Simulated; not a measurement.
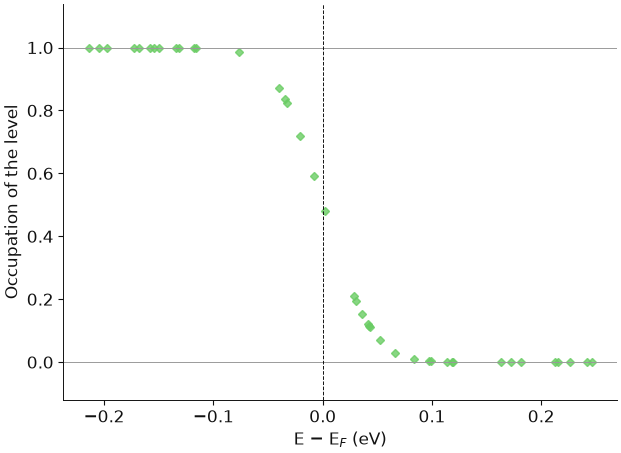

Occupations of the one-electron levels of the k mesh against their energy, from a run on Cu₂GeTe₃, space group Imm2, 6 atoms in the cell, with the program.

**Name the smearing function and its width.**

Gaussian smearing with a width of 0.05 eV. The occupations stay between 0 and 1 and die off fast, as an error function; the slope at the Fermi level is 1/(√π × width).

Run time: the run behind this (6 atoms in its input) took 15 s of wall time on 8 threads of Arm Neoverse V2, with a peak memory of 1.1 GiB. The host was shared, and the program was a development build.
